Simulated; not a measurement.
## LaOF (P4/nmm): the host for defect calculations

Aim: the runs on the perfect crystal LaOF (P4/nmm) that a defect calculation needs first.

Main program and level: unnamed code; plane-wave PAW DFT, r2SCAN; relaxation of the defect-free supercell from random displacements, a test of the host's stability; PAW set soft_1.

## Step 1: The starting structure

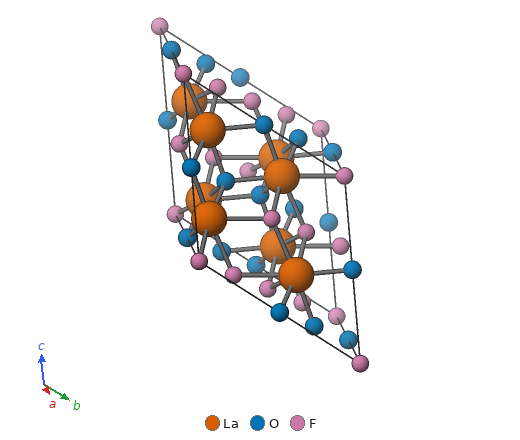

The cell as given, slightly off an axis (lanthanum orange, oxygen blue, fluorine pink). Bonds to atoms that aren't drawn are left out. Some periodic images of atoms are drawn too.

## Step 2: Defect free supercell relaxed from displaced atoms

The input displaces the atoms at random before the relaxation, so that it can leave a symmetric saddle if there is one.

pristine.rattled/input.yaml reads:

```yaml
crystal:
  lattice:
    - [-4.0767875945, 4.0767875945, 5.8257865534]
    - [4.0767875945, -4.0767875945, 5.8257865534]
    - [4.0767875945, 4.0767875945, -5.8257865534]
  atoms:
    - { symbol: La, position: [0.3577857951, 0.1077857951, 0.75] }
    - { symbol: La, position: [0.3577857951, 0.6077857951, 0.25] }
    - { symbol: La, position: [0.8577857951, 0.1077857951, 0.25] }
    - { symbol: La, position: [0.8577857951, 0.6077857951, 0.75] }
    - { symbol: La, position: [0.3922142049, 0.1422142049, 0.25] }
    - { symbol: La, position: [0.3922142049, 0.6422142049, 0.75] }
    - { symbol: La, position: [0.8922142049, 0.1422142049, 0.75] }
    - { symbol: La, position: [0.8922142049, 0.6422142049, 0.25] }
    - { symbol: O, position: [0.25, 0.25, 0.0] }
    - { symbol: O, position: [0.25, 0.75, 0.5] }
    - { symbol: O, position: [0.75, 0.25, 0.5] }
    - { symbol: O, position: [0.75, 0.75, 0.0] }
    - { symbol: O, position: [0.0, 0.0, 0.5] }
    - { symbol: O, position: [0.0, 0.5, 0.0] }
    - { symbol: O, position: [0.5, 0.0, 0.0] }
    - { symbol: O, position: [0.5, 0.5, 0.5] }
    - { symbol: F, position: [0.25, 0.25, 0.5] }
    - { symbol: F, position: [0.25, 0.75, 0.0] }
    - { symbol: F, position: [0.75, 0.25, 0.0] }
    - { symbol: F, position: [0.75, 0.75, 0.5] }
    - { symbol: F, position: [0.0, 0.0, 0.0] }
    - { symbol: F, position: [0.0, 0.5, 0.5] }
    - { symbol: F, position: [0.5, 0.0, 0.5] }
    - { symbol: F, position: [0.5, 0.5, 0.0] }
basis:
  ecutwfc: 500
  xc_grid: 2
hamiltonian:
  xc: r2scan
  pseudopotentials: { kind: paw, paw: { folder: soft_1 } }
kpoints:
  mp_grid: { grid: [1, 1, 1], shift: [0.25, 0.25, 0.25] }
scf:
  occupations: { method: fermi_dirac, width: 0.01 }
  max_iter: 80
output:
  forces: true
relax:
  f_tol: 0.01
  max_steps: 120
  random_displacement: { amplitude: 0.08, seed: 2436 }
checkpoint:
  write: "../pristine.rattled.run"
  compress: false
  write_wavefunctions: false
  write_every: 100000
```

Started as:

```console
$ dft run input.yaml --threads 4 --pin off --max-ram 7536MiB --backend cpu --events-out ev --progress --plain --runs-dir out
```

Numbers of over 12 decimals in the logs are rounded to 6 here.

The program printed:

```text
[... repeated set-up lines and file paths are left out, and long positions are rounded to six places ...]
Engine: dft, aarch64-unknown-linux-gnu
Pseudopotentials: kind: paw
Pseudopotential: La, paw, valence charge 11, recommended cutoff 500 eV (meta_gga), soft_1/La.paw
Pseudopotential: O, paw, valence charge 6, recommended cutoff 500 eV (meta_gga), soft_1/O.paw
Pseudopotential: F, paw, valence charge 7, recommended cutoff 500 eV (meta_gga), soft_1/F.paw
Functional definition: r2SCAN
  parameter k0 = 0.174
  parameter k1 = 0.065
  parameter a1 = 4.9479
  exchange = r2scan_x(k0 = k0, k1 = k1, a1 = a1)
  correlation = r2scan_c
Crystal: 24 atoms, lattice volume = 387.303 Å³
Basis set: ecut = 500 eV, 9825 PW (Γ), exchange–correlation on 120×120×120 points (8 copies of the dense FFT grid, shifted against one another)
Bands: 120, of which v1, the nominal top of the filled ones, is band 96 counted from 1 (95 counted from 0)
Symmetry: 1 space group operations
k-points: 1
Non-local potential: La, projectors of the file, l = 0: 3, l = 1: 2, l = 2: 2, l = 3: 3
Non-local potential: O, projectors of the file, l = 0: 2, l = 1: 2, l = 2: 1
Non-local potential: F, projectors of the file, l = 0: 2, l = 1: 2, l = 2: 1
PAW form: soft (Blöchl's): semilocal exchange-correlation on the pseudo side does not see the compensation charge
PAW frozen core: La, regenerated for the run's functional (the file was generated under x = pbe(κ = 0.804, μ = 0.219515), c = pbe(β = 0.066725))
PAW frozen core: O, regenerated for the run's functional (the file was generated under x = pbe(κ = 0.804, μ = 0.219515), c = pbe(β = 0.066725))
PAW frozen core: F, regenerated for the run's functional (the file was generated under x = pbe(κ = 0.804, μ = 0.219515), c = pbe(β = 0.066725))
PAW one-centre angular grid: La, 974 points (default); XC on 160 Gauss nodes
PAW one-centre angular grid: O, 302 points (default); XC on 160 Gauss nodes
PAW one-centre angular grid: F, 302 points (default); XC on 160 Gauss nodes
Initial density: superposition of atomic densities (chi_scale 0.1, normalization cell, long waves kept (reshape's long-wave potential 0.13 eV rms))
Initial wavefunctions: pseudopotential atomic-orbital guess
Functional: x = r2scan, c = r2scan; τ floored in thin density (d = 2e-4 eV/Å³)
SCF iter   1: F=—  HF=-61243.923564 eV  |F-HF|=—  |Δ(HF+E_count)|=         —  Δρ=2.33e-1  dr2=2.87e2  dr2_τ=6.48e0  ethr=3.10e-3  ⟨swp⟩=7.0  Hψ=535  notcnv=0
preconditioner: auto → Resta (q_TF=auto, 2.427 Å⁻¹)  ε∞=5.4  [insulator: Δε(μ)=0.346 eV  Ē_g=12.001 eV  σ=0.010 eV  W_gap=1.00  n_scr=96 (ndim 8)  ℏωp=25.0 eV  f_vac=0.000  D(μ)=0.00/eV (n_scr^D=0)  ε∞_Penn≈5.4]
SCF iter   2: F=—  HF=-61210.931360 eV  |F-HF|=—  |Δ(HF+E_count)|=    3.30e1  Δρ=1.26e-1  dr2=3.82e1  dr2_τ=6.02e0  ethr=3.10e-3  ⟨swp⟩=14.0  Hψ=792  notcnv=0  defer=17
SCF iter   3: F=—  HF=-61202.847124 eV  |F-HF|=—  |Δ(HF+E_count)|=    8.08e0  Δρ=4.32e-2  dr2=8.29e0  dr2_τ=2.91e-1  ethr=3.10e-3  ⟨swp⟩=4.0  Hψ=228  notcnv=0  defer=11
automatic band count: iteration 3 solves 111 bands in place of 120: the levels show a gap, and the empty bands left out lie too high to hold charge; the band table lists the bands solved (type scf.n_extra_bands for more)
SCF iter   4: F=—  HF=-61202.102411 eV  |F-HF|=—  |Δ(HF+E_count)|=   7.45e-1  Δρ=1.68e-2  dr2=2.12e0  dr2_τ=8.65e-2  ethr=3.10e-3  ⟨swp⟩=8.0  Hψ=243  notcnv=0  defer=11
SCF iter   5: F=—  HF=-61201.651407 eV  |F-HF|=—  |Δ(HF+E_count)|=   4.51e-1  Δρ=1.03e-2  dr2=5.21e-1  dr2_τ=1.65e-2  ethr=1.11e-3  ⟨swp⟩=8.0  Hψ=218  notcnv=0  defer=11
SCF iter   6: F=—  HF=-61201.525769 eV  |F-HF|=—  |Δ(HF+E_count)|=   1.26e-1  Δρ=6.08e-3  dr2=1.24e-1  dr2_τ=1.17e-2  ethr=2.71e-4  ⟨swp⟩=10.0  Hψ=217  notcnv=0  defer=11
SCF iter   7: F=—  HF=-61201.499370 eV  |F-HF|=—  |Δ(HF+E_count)|=   2.64e-2  Δρ=1.06e-3  dr2=6.82e-3  dr2_τ=1.22e-4  ethr=6.48e-5  ⟨swp⟩=4.0  Hψ=221  notcnv=0  defer=11
SCF iter   8: F=—  HF=-61201.499516 eV  |F-HF|=—  |Δ(HF+E_count)|=   1.46e-4  Δρ=4.41e-4  dr2=5.15e-4  dr2_τ=4.17e-5  ethr=3.55e-6  ⟨swp⟩=7.0  Hψ=217  notcnv=0  defer=11
SCF iter   9: F=—  HF=-61201.498802 eV  |F-HF|=—  |Δ(HF+E_count)|=   7.13e-4  Δρ=1.91e-4  dr2=1.26e-4  dr2_τ=1.07e-5  ethr=2.68e-7  ⟨swp⟩=4.0  Hψ=299  notcnv=0  defer=11
SCF iter  10: F=—  HF=-61201.498795 eV  |F-HF|=—  |Δ(HF+E_count)|=   7.44e-6  Δρ=4.66e-5  dr2=1.05e-5  dr2_τ=3.41e-7  ethr=6.57e-8  ⟨swp⟩=2.0  Hψ=182  notcnv=0  defer=11
SCF iter  11: F=-61201.498795 eV  HF=-61201.498796 eV  |F-HF|=1.41e-6  |Δ(HF+E_count)|=   1.46e-6  Δρ=2.55e-5  dr2=2.27e-6  dr2_τ=1.75e-7  ethr=1.30e-9  ⟨swp⟩=4.0  Hψ=403  notcnv=0
SCF 1 converged in 11 iterations: F = -61201.498795 eV  dr2 = 2.27e-6
  greatest PAW one-centre occupation: 0.967 electrons in one spin orbital (limit 2), on the La atom at site 2 (counted from 0), in its partial waves of l = 0
relax step   1: F+E_penalty+E_count = -61201.49879504 eV  Δ(F+E_penalty+E_count) = +0.000e0 eV  max|allowed force component| = 9.880e-1 eV/Å  Δτ_max = 0.0000 Å  (11 SCF iters, dr2 threshold 2.50e-6 eV, accepted)
[... the SCF cycles and remarks between the steps are left out from here to the last step ...]
relax step   2: F+E_penalty+E_count = -61201.35094006 eV  Δ(F+E_penalty+E_count) = +1.479e-1 eV  max|allowed force component| = 1.933e0 eV/Å  Δτ_max = 0.1909 Å  (7 SCF iters, dr2 threshold 6.10e-5 eV, rejected (line search))
relax step   3: F+E_penalty+E_count = -61202.08093908 eV  Δ(F+E_penalty+E_count) = -5.821e-1 eV  max|allowed force component| = 2.223e-2 eV/Å  Δτ_max = 0.0892 Å  (9 SCF iters, accepted)
SCF iter   1: F=—  HF=-61202.080424 eV  |F-HF|=—  |Δ(HF+E_count)|=         —  Δρ=6.30e-4  dr2=6.50e-4  dr2_τ=1.04e-2  ethr=4.36e-6  ⟨swp⟩=3.0  Hψ=232  notcnv=0  defer=11
automatic band count: iteration 1 solves 111 bands in place of 120: the levels show a gap, and the empty bands left out lie too high to hold charge; the band table lists the bands solved (type scf.n_extra_bands for more)
SCF iter   2: F=—  HF=-61202.081925 eV  |F-HF|=—  |Δ(HF+E_count)|=   1.50e-3  Δρ=2.40e-4  dr2=1.02e-4  dr2_τ=1.61e-5  ethr=3.39e-7  ⟨swp⟩=2.0  Hψ=220  notcnv=0  defer=11
SCF iter   3: F=—  HF=-61202.081916 eV  |F-HF|=—  |Δ(HF+E_count)|=   8.94e-6  Δρ=6.36e-5  dr2=7.61e-6  dr2_τ=1.34e-6  ethr=5.32e-8  ⟨swp⟩=2.0  Hψ=183  notcnv=0  defer=11
SCF iter   4: F=—  HF=-61202.081243 eV  |F-HF|=—  |Δ(HF+E_count)|=   6.74e-4  Δρ=2.08e-5  dr2=1.18e-6  dr2_τ=1.58e-7  ethr=3.96e-9  ⟨swp⟩=2.0  Hψ=188  notcnv=0  defer=11
SCF iter   5: F=—  HF=-61202.081243 eV  |F-HF|=—  |Δ(HF+E_count)|=   8.40e-8  Δρ=7.36e-6  dr2=1.31e-7  dr2_τ=1.70e-8  ethr=6.12e-10  ⟨swp⟩=2.0  Hψ=180  notcnv=0  defer=11
SCF iter   6: F=-61202.081243 eV  HF=-61202.081243 eV  |F-HF|=2.42e-9  |Δ(HF+E_count)|=   4.85e-8  Δρ=1.92e-6  dr2=8.93e-9  dr2_τ=1.18e-9  ethr=5.21e-11  ⟨swp⟩=4.0  Hψ=395  notcnv=0
SCF 4 converged in 6 iterations: F = -61202.081243 eV  dr2 = 8.93e-9
relax step   4: F+E_penalty+E_count = -61202.08124275 eV  Δ(F+E_penalty+E_count) = -3.037e-4 eV  max|allowed force component| = 7.781e-4 eV/Å  Δτ_max = 0.0059 Å  (6 SCF iters, accepted)
iter 1 solved again at ethr=4.71e-12 eV; its pass at ethr=3.10e-3 eV (dr2=9.04e-9 eV) is discarded
SCF iter   1: F=—  HF=-61202.081243 eV  |F-HF|=—  |Δ(HF+E_count)|=         —  Δρ=1.92e-6  dr2=8.91e-9  dr2_τ=1.17e-9  ethr=4.71e-12  ⟨swp⟩=1.0  Hψ=479  notcnv=0  defer=20
SCF iter   2: F=-61202.081243 eV  HF=-61202.081243 eV  |F-HF|=2.30e-9  |Δ(HF+E_count)|=   2.63e-9  Δρ=9.15e-7  dr2=2.52e-9  dr2_τ=2.20e-10  ethr=4.64e-12  ⟨swp⟩=3.0  Hψ=308  notcnv=0
SCF 5 converged in 2 iterations: F = -61202.081243 eV  dr2 = 2.52e-9
SCF converged after 2 iterations
Free energy (F): -61202.081243 eV
Harris-Foulkes:  -61202.081243 eV  (|F-HF|=2.30e-9)
Internal energy: -61202.081243 eV  (E = F + TS)
E sigma→0 (E₀):  -61202.081243 eV
Fermi energy:    10.264404 eV
--- Per-component energies (eV) ---
  E_band       = -527.884638
  E_kinetic    = 4451.051695
  E_local      = -9800.180408  (includes V_loc(G=0)·N_el)
  E_nonlocal   = 1791.173604
  E_hartree    = 3697.428778
  E_xc         = -2276.564106
  E_vxc        = -2999.306755  (∫ρ·V_xc dr)
  E_paw        = -46484.570892  (= ΣΔE_a)
  E_vpaw       = -1549.250426  (= ΣTr[D̂ρ^β])
  E_aug_tail   = 0.004246  (compensation charges beyond the density's cutoff)
  E_vtau       = 183.765758  (kinetic-family band-sum trace: ∫τ·v_τ [+ j·A + Jᵃ·Aᵃ] dr)
  E_ewald      = -12580.463282
  E_core_change = 0.039121  (= ΣΔE_core)
  E_smearing   = -0.000000  (= −TS)
  E_closure    = 0.000000  (closes the sum)
  Σ components = -61202.081243   (vs F -61202.081243, Δ=0.00e0)
--- Forces (eV/Å), atoms counted from 1 ---
  atom   1  La     0.00001330     0.00030264    -0.00016224
  atom   2  La    -0.00012248     0.00027664     0.00003801
  atom   3  La    -0.00008569     0.00039225    -0.00008825
  atom   4  La    -0.00007469     0.00036120    -0.00004569
  atom   5  La     0.00015160     0.00006217     0.00006172
  atom   6  La     0.00000827     0.00028464     0.00017551
  atom   7  La     0.00010414     0.00019770    -0.00006756
  atom   8  La    -0.00003968     0.00017690     0.00008330
  atom   9  O      0.00016273     0.00054969    -0.00007465
  atom  10  O     -0.00000669     0.00015577    -0.00016759
  atom  11  O      0.00012571     0.00002577    -0.00017601
  atom  12  O      0.00004926     0.00039753     0.00000145
  atom  13  O      0.00030803     0.00030923    -0.00031725
  atom  14  O     -0.00016147     0.00014846    -0.00016678
  atom  15  O     -0.00013657     0.00019169    -0.00001377
  atom  16  O      0.00023624     0.00029553     0.00004037
  atom  17  F     -0.00043672    -0.00038672    -0.00012053
  atom  18  F      0.00017149     0.00010949    -0.00013562
  atom  19  F      0.00017709     0.00014338    -0.00002074
  atom  20  F     -0.00046438    -0.00033353    -0.00012085
  atom  21  F     -0.00026610    -0.00041709     0.00008277
  atom  22  F      0.00005902     0.00017178    -0.00006297
  atom  23  F      0.00014360     0.00037047    -0.00017692
  atom  24  F     -0.00024212    -0.00065651    -0.00003165
  max |Σ_I F_I| component: 3.13e-3 eV/Å
--- Relaxed structure (4 steps of the walk, 3 accepted, 0 SCFs on fresh bases) ---
  F+E_penalty+E_count = -61202.08124275 eV   max|allowed force component| = 7.781e-4 eV/Å
  atoms:
    - { symbol: La, position: [0.356169, 0.107632, 0.748885] }
    - { symbol: La, position: [0.356165, 0.607630, 0.248887] }
    - { symbol: La, position: [0.856164, 0.107631, 0.248882] }
    - { symbol: La, position: [0.856163, 0.607632, 0.748886] }
    - { symbol: La, position: [0.390986, 0.142446, 0.248884] }
    - { symbol: La, position: [0.390982, 0.642447, 0.748885] }
    - { symbol: La, position: [0.890987, 0.142450, 0.748882] }
    - { symbol: La, position: [0.890986, 0.642452, 0.248888] }
    - { symbol: O, position: [0.248556, 0.250027, -0.001140] }
    - { symbol: O, position: [0.248587, 0.750043, 0.498903] }
    - { symbol: O, position: [0.748588, 0.250041, 0.498900] }
    - { symbol: O, position: [0.748555, 0.750027, -0.001135] }
    - { symbol: O, position: [-0.001423, 3.0501013145722844e-5, 0.498862] }
    - { symbol: O, position: [-0.001415, 0.500055, -0.001096] }
    - { symbol: O, position: [0.498582, 5.1743668871923054e-5, -0.001099] }
    - { symbol: O, position: [0.498569, 0.500024, 0.498864] }
    - { symbol: F, position: [0.248605, 0.250096, 0.498961] }
    - { symbol: F, position: [0.248555, 0.750013, -0.001169] }
    - { symbol: F, position: [0.748553, 0.250011, -0.001171] }
    - { symbol: F, position: [0.748604, 0.750098, 0.498962] }
    - { symbol: F, position: [-0.001396, 6.17218287997135e-5, -0.001045] }
    - { symbol: F, position: [-0.001469, 0.500024, 0.498834] }
    - { symbol: F, position: [0.498527, 2.1727774995936814e-5, 0.498822] }
    - { symbol: F, position: [0.498617, 0.500065, -0.001034] }
```

Elapsed: 39 s, on 4 threads of Arm Neoverse N1, shared host; peak memory 0.82 GiB.

Relaxation path:

```tsv
step	energy less that of the first step (eV)	largest force component (eV/Å)
1	0.0000	0.9880
2	0.1479	1.9333
3	-0.5821	0.0222
4	-0.5824	0.0008
```

Relaxation step 2 was tried and not accepted.

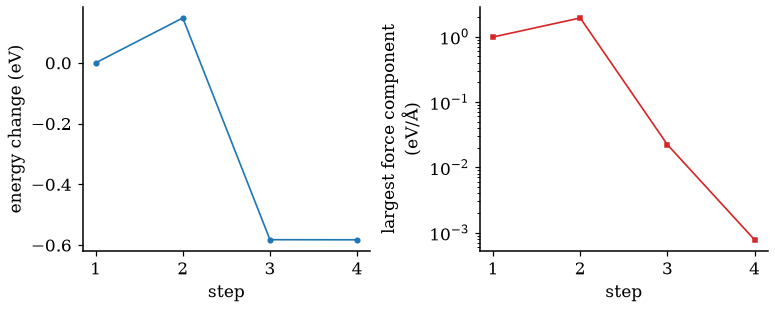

Energy and largest force along the relaxation.

The relaxation ends 24 meV an atom lower than the displaced start, with a largest force component of 7.8e-4 eV/Å.

## Step 3: Results

- symmetric supercell less the displaced and relaxed one: 0.000 eV

What this shows: The energy fell by 0.582 eV from the randomly displaced start; the atoms end within 0.005 Å of the sites as typed, once the mean shift is taken out. The displaced cell ends within 0.01 eV of the symmetric one, so no lower structure shows in this supercell. All at zero temperature.

[Logs are printed without paths, hosts, clocks, repeated set-up lines and the standing remarks that a program may print on its own settings, such as how far it seeks lower states.]

[Hosts, paths, dates, database ids (printed as entryN), source tags and the programs' standing remarks are cut or masked in the printed files.]

[Runs of the host that timed out are not shown.]

[For some hosts the program warned that the k-mesh of the response run may be too coarse for force constants and the static dielectric constant; such warnings are not always shown.]
